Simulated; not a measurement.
# Single-point calculation, with input and output: Mn3Si (part 1 of 2)

System: Mn3Si (Fm-3m, 4 atoms in the cell).
Method: DFT r2SCAN, scalar-relativistic, plane waves, PAW, spin-polarised.

The structure derives from an entry of the Crystallography Open Database. Figures and captions count atoms from 1; the log counts them from 0 in places.

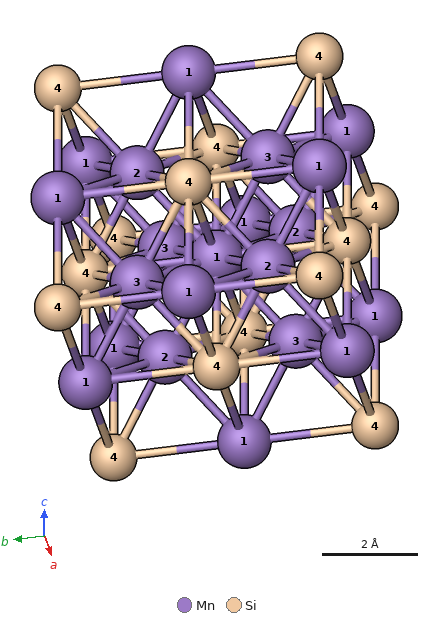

*The structure (ball-and-stick view of the cell 4 times as large as that of the calculation, set on its symmetry axes, seen at an oblique angle; atoms are numbered from 1 in the order of the input).*

The input
```yaml
crystal:
  lattice:
    - [0.0, 2.820232021, 2.820232021]
    - [2.820232021, 0.0, 2.820232021]
    - [2.820232021, 2.820232021, 0.0]
  atoms:
    - { symbol: Mn, position: [0.5, 0.5, 0.5], spin: 3.5 }
    - { symbol: Mn, position: [0.25, 0.25, 0.25], spin: 3.5 }
    - { symbol: Mn, position: [0.75, 0.75, 0.75], spin: 3.5 }
    - { symbol: Si, position: [0.0, 0.0, 0.0] }
basis:
  ecutwfc: 500
  ecutrho_ratio: 4
kpoints:
  mp_grid: { grid: [12, 12, 12] }
hamiltonian:
  xc: r2scan
scf:
  occupations: { method: gaussian, width: 0.05 }
output:
  forces: true
  stress: true
  eigenvalues: true
  populations: true
magnetization:
  spin_polarized: true
```

Hardware: 4 threads of Arm Neoverse V1, 24 GiB of memory available, shared host.

Command:
```bash
dft run input.yaml --threads 4 --pin off --max-ram 10240MiB --backend cpu --events-out ev --progress --plain --runs-dir out
```

Log
```
Engine: dft, aarch64-unknown-linux-gnu
Pseudopotentials: kind: paw
Pseudopotential: Mn, paw, valence charge 15, recommended cutoff 500 eV (meta_gga), Mn.paw
Pseudopotential: Si, paw, valence charge 4, recommended cutoff 500 eV (meta_gga), Si.paw
Functional definition: r2SCAN
  parameter k0 = 0.174
  parameter k1 = 0.065
  parameter a1 = 4.9479
  exchange = r2scan_x(k0 = k0, k1 = k1, a1 = a1)
  correlation = r2scan_c
Crystal: 4 atoms, lattice volume = 44.863 Å³
Basis set: ecut = 500 eV, 1139 PW (Γ), exchange–correlation on 120×120×120 points (64 copies of the dense FFT grid, shifted against one another)
Bands: 36, of which v1, the nominal top of the filled ones, is band 25 counted from 1 (24 counted from 0)
Symmetry: 48 space group operations
Space group: Fm-3m (ITA 225), of the structure as read, at distance tolerance 3.6e-5 Å
Magnetic group: BNS 225.116 (UNI 1618), of the structure as read, at distance tolerance 3.6e-5 Å
k-points: 72 of 1728
Non-local potential: Mn, projectors of the file, l = 0: 3, l = 1: 2, l = 2: 3, l = 3: 1
Non-local potential: Si, projectors of the file, l = 0: 2, l = 1: 2, l = 2: 2
PAW form: soft (Blöchl's): semilocal exchange-correlation on the pseudo side does not see the compensation charge
PAW frozen core: Mn, regenerated for the run's functional (the file was generated under x = pbe(κ = 0.804, μ = 0.2195149727645171), c = pbe(β = 0.06672455060314922))
PAW frozen core: Si, regenerated for the run's functional (the file was generated under x = pbe(κ = 0.804, μ = 0.2195149727645171), c = pbe(β = 0.06672455060314922))
PAW one-centre angular grid: Mn, 590 points (default); XC on 160 Gauss nodes
PAW one-centre angular grid: Si, 302 points (default); XC on 160 Gauss nodes
Initial density: superposition of atomic densities (chi_scale 0.1, normalization cell)
Starting moments: Σ|m| = 10.5 μB on 3 of 4 sites
Initial wavefunctions: pseudopotential atomic-orbital guess
Functional: x = r2scan, c = r2scan; τ floored in thin density (d = 2e-4 eV/Å³)
SCF iter   1: F=—  HF=-12347.593525 eV  |F-HF|=—  |Δ(HF+E_count)|=         —  Δρ=6.12e-2 (↑6.12e-2 ↓3.04e-2)  dr2=2.07e0  dr2_τ=3.19e-2  dr2_m=3.72e-1  M=8.757 μB ∫|m|=9.101 μB  β_m=1.00  ethr=3.10e-3  ⟨swp⟩=5.6  Hψ=19261  notcnv=0  defer=7
Mixer restart at iter 1: flushing history
preconditioner: auto → Kerker (q_TF=auto, 2.769 Å⁻¹)  [metal: Δε(μ)=0.014 eV  Ē_g=8.745 eV  σ=0.050 eV  W_gap=0.16  n_scr=14 (ndim 8)  ℏωp=27.7 eV  f_vac=0.000  D(μ)=2.94/eV (n_scr^D=26)]
spin=Collinear: Kerker preconditioning applied to the charge; magnetization (m = ρ↑ − ρ↓) channel mixes plain (no charge-response kernel on spin).
SCF iter   2: F=—  HF=-12347.934757 eV  |F-HF|=—  |Δ(HF+E_count)|=   3.41e-1  Δρ=2.00e-2 (↑1.16e-2 ↓2.00e-2)  dr2=3.04e-1  dr2_τ=5.20e-3  dr2_m=3.00e-2  M=8.569 μB ∫|m|=9.135 μB  β_m=1.00  ethr=3.10e-3  ⟨swp⟩=2.9  Hψ=10295  notcnv=0  defer=365  κ⁻¹=1.0e0(r=1)
SCF iter   3: F=—  HF=-12349.033644 eV  |F-HF|=—  |Δ(HF+E_count)|=    1.10e0  Δρ=1.20e-2 (↑9.72e-3 ↓1.20e-2)  dr2=1.94e-1  dr2_τ=9.28e-4  dr2_m=3.37e-3  M=8.419 μB ∫|m|=9.046 μB  β_m=1.00  ethr=6.21e-4  ⟨swp⟩=2.2  Hψ=7461  notcnv=0  defer=365  κ⁻¹=9.3e-2(r=2)
SCF iter   4: F=—  HF=-12354.812175 eV  |F-HF|=—  |Δ(HF+E_count)|=         —  Δρ=2.21e-1 (↑2.21e-1 ↓1.53e-1)  dr2=1.98e0  dr2_τ=2.16e-1  dr2_m=1.41e1  M=3.000 μB ∫|m|=3.557 μB  β_m=1.00  ethr=3.97e-4  ⟨swp⟩=2.0  Hψ=6435  notcnv=0  defer=365
Mixer restart at iter 4: flushing history
SCF iter   5: F=—  HF=-12352.179786 eV  |F-HF|=—  |Δ(HF+E_count)|=    2.63e0  Δρ=6.62e-2 (↑6.14e-2 ↓6.62e-2)  dr2=5.33e0  dr2_τ=1.20e-2  dr2_m=4.56e-3  M=3.019 μB ∫|m|=3.395 μB  β_m=1.00  ethr=1.02e-4  ⟨swp⟩=4.4  Hψ=14789  notcnv=0  defer=365
SCF iter   6: F=—  HF=-12351.442325 eV  |F-HF|=—  |Δ(HF+E_count)|=   7.37e-1  Δρ=2.97e-2 (↑2.03e-2 ↓2.97e-2)  dr2=9.99e-1  dr2_τ=1.93e-2  dr2_m=1.07e-2  M=3.000 μB ∫|m|=3.271 μB  β_m=1.00  ethr=1.02e-4  ⟨swp⟩=3.4  Hψ=12958  notcnv=0  defer=507  κ⁻¹=1.0e0(r=1)
SCF iter   7: F=—  HF=-12351.458309 eV  |F-HF|=—  |Δ(HF+E_count)|=   1.60e-2  Δρ=5.79e-3 (↑5.79e-3 ↓5.53e-3)  dr2=9.33e-2  dr2_τ=2.16e-4  dr2_m=1.66e-4  M=3.000 μB ∫|m|=3.205 μB  β_m=1.00  ethr=1.02e-4  ⟨swp⟩=3.0  Hψ=11355  notcnv=0  defer=518  κ⁻¹=2.5e-2(r=2)
SCF iter   8: F=—  HF=-12351.466618 eV  |F-HF|=—  |Δ(HF+E_count)|=   8.31e-3  Δρ=3.83e-3 (↑3.83e-3 ↓3.81e-3)  dr2=3.79e-2  dr2_τ=1.85e-4  dr2_m=1.65e-4  M=3.000 μB ∫|m|=3.195 μB  β_m=1.00  ethr=1.02e-4  ⟨swp⟩=2.0  Hψ=7459  notcnv=0  defer=523  κ⁻¹=1.4e-3(r=3)
SCF iter   9: F=—  HF=-12351.448206 eV  |F-HF|=—  |Δ(HF+E_count)|=   1.84e-2  Δρ=2.31e-3 (↑2.31e-3 ↓2.22e-3)  dr2=3.78e-3  dr2_τ=6.67e-5  dr2_m=1.55e-4  M=3.000 μB ∫|m|=3.183 μB  β_m=1.00  ethr=7.74e-5  ⟨swp⟩=2.2  Hψ=8353  notcnv=0  defer=523  κ⁻¹=3.8e-4(r=4)
SCF iter  10: F=—  HF=-12351.452498 eV  |F-HF|=—  |Δ(HF+E_count)|=   4.29e-3  Δρ=1.86e-3 (↑1.86e-3 ↓1.30e-3)  dr2=3.17e-3  dr2_τ=1.12e-5  dr2_m=8.16e-5  M=3.000 μB ∫|m|=3.180 μB  β_m=1.00  ethr=7.72e-6  ⟨swp⟩=2.3  Hψ=9612  notcnv=0  defer=520  κ⁻¹=1.6e-5(r=5)
SCF iter  11: F=—  HF=-12351.459483 eV  |F-HF|=—  |Δ(HF+E_count)|=   6.98e-3  Δρ=9.19e-4 (↑9.19e-4 ↓5.40e-4)  dr2=6.83e-4  dr2_τ=3.17e-6  dr2_m=3.71e-5  M=3.000 μB ∫|m|=3.180 μB  β_m=1.00  ethr=6.47e-6  ⟨swp⟩=2.0  Hψ=7762  notcnv=0  defer=520  κ⁻¹=5.9e-6(r=6)
SCF iter  12: F=—  HF=-12351.460091 eV  |F-HF|=—  |Δ(HF+E_count)|=   6.08e-4  Δρ=3.38e-4 (↑2.54e-4 ↓3.38e-4)  dr2=3.74e-5  dr2_τ=7.85e-7  dr2_m=1.35e-5  M=3.000 μB ∫|m|=3.180 μB  β_m=1.00  ethr=1.39e-6  ⟨swp⟩=2.0  Hψ=7833  notcnv=0  defer=520  κ⁻¹=9.0e-7(r=7)
SCF iter  13: F=—  HF=-12351.460377 eV  |F-HF|=—  |Δ(HF+E_count)|=   2.86e-4  Δρ=2.62e-4 (↑2.14e-4 ↓2.62e-4)  dr2=6.72e-5  dr2_τ=1.67e-7  dr2_m=2.94e-6  M=3.000 μB ∫|m|=3.179 μB  β_m=1.00  ethr=7.63e-8  ⟨swp⟩=2.0  Hψ=8947  notcnv=0  defer=520  κ⁻¹=2.0e-7(r=8)
SCF iter  14: F=—  HF=-12351.460478 eV  |F-HF|=—  |Δ(HF+E_count)|=   1.01e-4  Δρ=1.74e-4 (↑1.20e-4 ↓1.74e-4)  dr2=2.82e-5  dr2_τ=7.87e-8  dr2_m=2.02e-6  M=3.000 μB ∫|m|=3.179 μB  β_m=1.00  ethr=7.63e-8  ⟨swp⟩=1.9  Hψ=7526  notcnv=0  defer=520  κ⁻¹=2.6e-7(r=8)
SCF iter  15: F=—  HF=-12351.460498 eV  |F-HF|=—  |Δ(HF+E_count)|=   1.99e-5  Δρ=9.25e-5 (↑7.80e-5 ↓9.25e-5)  dr2=7.89e-6  dr2_τ=3.73e-8  dr2_m=8.55e-7  M=3.000 μB ∫|m|=3.178 μB  β_m=1.00  ethr=5.75e-8  ⟨swp⟩=1.6  Hψ=6275  notcnv=0  defer=520  κ⁻¹=4.0e-6(r=8)
SCF iter  16: F=—  HF=-12351.460510 eV  |F-HF|=—  |Δ(HF+E_count)|=   1.25e-5  Δρ=3.77e-5 (↑3.77e-5 ↓3.02e-5)  dr2=1.30e-6  dr2_τ=8.69e-9  dr2_m=3.95e-8  M=3.000 μB ∫|m|=3.178 μB  β_m=1.00  ethr=1.61e-8  ⟨swp⟩=2.0  Hψ=8593  notcnv=0  defer=520  κ⁻¹=9.3e-7(r=8)
SCF iter  17: F=—  HF=-12351.460520 eV  |F-HF|=—  |Δ(HF+E_count)|=   9.59e-6  Δρ=1.89e-5 (↑1.89e-5 ↓1.54e-5)  dr2=2.96e-7  dr2_τ=1.69e-9  dr2_m=3.67e-8  M=3.000 μB ∫|m|=3.178 μB  β_m=1.00  ethr=2.64e-9  ⟨swp⟩=2.0  Hψ=8620  notcnv=0  defer=520  κ⁻¹=3.8e-6(r=8)
SCF iter  18: F=—  HF=-12351.460522 eV  |F-HF|=—  |Δ(HF+E_count)|=   2.11e-6  Δρ=1.51e-5 (↑1.51e-5 ↓7.29e-6)  dr2=1.45e-7  dr2_τ=6.98e-10  dr2_m=2.85e-8  M=3.000 μB ∫|m|=3.178 μB  β_m=1.00  ethr=6.04e-10  ⟨swp⟩=2.0  Hψ=8179  notcnv=0  defer=520  κ⁻¹=4.1e-7(r=8)
SCF iter  19: F=—  HF=-12351.460523 eV  |F-HF|=—  |Δ(HF+E_count)|=   6.01e-7  Δρ=6.96e-6 (↑6.85e-6 ↓6.96e-6)  dr2=1.15e-8  dr2_τ=3.22e-10  dr2_m=1.70e-8  M=3.000 μB ∫|m|=3.178 μB  β_m=1.00  ethr=2.96e-10  ⟨swp⟩=2.0  Hψ=7442  notcnv=0  defer=520  κ⁻¹=9.6e-8(r=8)
SCF iter  20: F=—  HF=-12351.460523 eV  |F-HF|=—  |Δ(HF+E_count)|=   1.81e-7  Δρ=7.65e-6 (↑4.14e-6 ↓7.65e-6)  dr2=5.37e-8  dr2_τ=2.28e-10  dr2_m=1.80e-9  M=3.000 μB ∫|m|=3.178 μB  β_m=1.00  ethr=2.36e-11  ⟨swp⟩=2.5  Hψ=8924  notcnv=0  defer=520  κ⁻¹=8.9e-6(r=8)
SCF iter  21: F=—  HF=-12351.460523 eV  |F-HF|=—  |Δ(HF+E_count)|=   3.91e-8  Δρ=3.62e-6 (↑2.04e-6 ↓3.62e-6)  dr2=1.22e-8  dr2_τ=6.62e-11  dr2_m=3.41e-10  M=3.000 μB ∫|m|=3.178 μB  β_m=1.00  ethr=2.36e-11  ⟨swp⟩=2.0  Hψ=8411  notcnv=0  defer=520  κ⁻¹=1.1e-5(r=8)
SCF iter  22: F=-12351.460523 eV  HF=-12351.460523 eV  |F-HF|=2.24e-8  |Δ(HF+E_count)|=   1.06e-9  Δρ=5.89e-6 (↑5.89e-6 ↓3.06e-6)  dr2=3.48e-8  dr2_τ=1.60e-10  dr2_m=9.38e-10  M=3.000 μB ∫|m|=3.178 μB  ethr=2.36e-11  ⟨swp⟩=7.8  Hψ=20595  notcnv=0
SCF 1 converged in 22 iterations: F = -12351.460523 eV  dr2 = 3.48e-8
  greatest PAW one-centre occupation: 1.001 electrons in one spin orbital (limit 2), on the Mn atom at site 0 (counted from 0), in its partial waves of l = 1
Symmetry: 24 space group operations
k-points: 72 of 1728 (time reversal used)
Initial density: read from a saved state, or passed on in memory by an earlier SCF of this step, an earlier step, the calling program or the single point that the run made first
Starting moments: Σ|m| = 10.5 μB on 3 of 4 sites; this step starts from the density that it was given
Initial wavefunctions: those read from a saved state, or passed on in memory by an earlier step or the calling program
iter 1 solved again at ethr=7.10e-11 eV; its pass at ethr=2.04e-6 eV (dr2=3.48e-8 eV) is discarded
SCF iter   1: F=—  HF=-12351.460523 eV  |F-HF|=—  |Δ(HF+E_count)|=         —  Δρ=5.88e-6 (↑5.88e-6 ↓3.06e-6)  dr2=3.48e-8  dr2_τ=1.60e-10  dr2_m=9.37e-10  M=3.000 μB ∫|m|=3.178 μB  ethr=7.10e-11  ⟨swp⟩=1.0  Hψ=23407  notcnv=0
preconditioner: auto → Kerker (q_TF=auto, 2.769 Å⁻¹)  [metal: Δε(μ)=0.019 eV  Ē_g=7.831 eV  σ=0.050 eV  W_gap=0.21  n_scr=14 (ndim 8)  ℏωp=27.7 eV  f_vac=0.000  D(μ)=1.43/eV (n_scr^D=14)]
spin=Collinear: Kerker preconditioning applied to the charge; magnetization (m = ρ↑ − ρ↓) channel mixes plain (no charge-response kernel on spin).
SCF iter   2: F=—  HF=-12351.460860 eV  |F-HF|=—  |Δ(HF+E_count)|=   3.37e-4  Δρ=3.87e-4 (↑2.94e-4 ↓3.87e-4)  dr2=5.23e-6  dr2_τ=3.63e-7  dr2_m=4.62e-5  M=3.000 μB ∫|m|=3.181 μB  ethr=2.04e-6  ⟨swp⟩=1.0  Hψ=19321  notcnv=0
SCF iter   3: F=—  HF=-12351.471089 eV  |F-HF|=—  |Δ(HF+E_count)|=   1.02e-2  Δρ=4.10e-4 (↑4.10e-4 ↓1.52e-4)  dr2=6.81e-5  dr2_τ=8.70e-7  dr2_m=1.06e-5  M=3.000 μB ∫|m|=3.585 μB  ethr=1.82e-7  ⟨swp⟩=1.9  Hψ=17110  notcnv=0
SCF iter   4: F=—  HF=-12351.471093 eV  |F-HF|=—  |Δ(HF+E_count)|=   3.98e-6  Δρ=1.22e-4 (↑1.22e-4 ↓7.72e-5)  dr2=1.37e-5  dr2_τ=4.33e-8  dr2_m=1.02e-6  M=3.000 μB ∫|m|=3.589 μB  ethr=2.71e-7  ⟨swp⟩=1.0  Hψ=12726  notcnv=0
SCF iter   5: F=—  HF=-12351.471095 eV  |F-HF|=—  |Δ(HF+E_count)|=   1.76e-6  Δρ=1.63e-5 (↑1.63e-5 ↓1.54e-5)  dr2=2.90e-7  dr2_τ=1.11e-9  dr2_m=3.55e-8  M=3.000 μB ∫|m|=3.595 μB  ethr=3.68e-8  ⟨swp⟩=1.0  Hψ=11373  notcnv=0
SCF iter   6: F=-12351.471095 eV  HF=-12351.471095 eV  |F-HF|=8.60e-9  |Δ(HF+E_count)|=   1.12e-7  Δρ=2.85e-6 (↑1.85e-6 ↓2.85e-6)  dr2=1.06e-8  dr2_τ=5.46e-11  dr2_m=5.07e-10  M=3.000 μB ∫|m|=3.597 μB  ethr=2.04e-10  ⟨swp⟩=2.0  Hψ=13461  notcnv=0
SCF iter   7: F=-12351.471095 eV  HF=-12351.471095 eV  |F-HF|=8.54e-9  |Δ(HF+E_count)|=  3.64e-11  Δρ=2.86e-6 (↑1.85e-6 ↓2.86e-6)  dr2=1.05e-8  dr2_τ=5.51e-11  dr2_m=5.17e-10  M=3.000 μB ∫|m|=3.597 μB  ethr=2.16e-11  ⟨swp⟩=1.9  Hψ=15193  notcnv=0
SCF 2 converged in 7 iterations: F = -12351.471095 eV  dr2 = 1.05e-8
iter 1 solved again at ethr=2.16e-11 eV; its pass at ethr=3.10e-3 eV (dr2=1.06e-8 eV) is discarded
SCF iter   1: F=-12351.471095 eV  HF=-12351.471095 eV  |F-HF|=8.56e-9  |Δ(HF+E_count)|=         —  Δρ=2.86e-6 (↑1.84e-6 ↓2.86e-6)  dr2=1.05e-8  dr2_τ=5.50e-11  dr2_m=5.17e-10  M=3.000 μB ∫|m|=3.597 μB  β_m=1.20  ethr=2.16e-11  ⟨swp⟩=1.2  Hψ=18646  notcnv=0
preconditioner: auto → Kerker (q_TF=auto, 2.769 Å⁻¹)  [metal: Δε(μ)=0.024 eV  Ē_g=7.874 eV  σ=0.050 eV  W_gap=0.26  n_scr=14 (ndim 8)  ℏωp=27.7 eV  f_vac=0.000  D(μ)=1.56/eV (n_scr^D=14)]
spin=Collinear: Kerker preconditioning applied to the charge; magnetization (m = ρ↑ − ρ↓) channel mixes plain (no charge-response kernel on spin).
SCF iter   2: F=-12351.471095 eV  HF=-12351.471095 eV  |F-HF|=1.36e-8  |Δ(HF+E_count)|=  7.64e-10  Δρ=3.45e-6 (↑3.45e-6 ↓2.18e-6)  dr2=1.46e-8  dr2_τ=5.07e-11  dr2_m=2.57e-10  M=3.000 μB ∫|m|=3.597 μB  ethr=2.15e-11  ⟨swp⟩=4.8  Hψ=15588  notcnv=0
SCF 3 converged in 2 iterations: F = -12351.471095 eV  dr2 = 1.46e-8
iter 1 solved again at ethr=2.98e-11 eV; its pass at ethr=2.04e-6 eV (dr2=1.46e-8 eV) is discarded
```

The r2SCAN single point behind this (4 atoms in its input) took 3.2 min (wall time) on 4 threads of Arm Neoverse V1. The machine was shared, so the time is rough. The program was a development build.
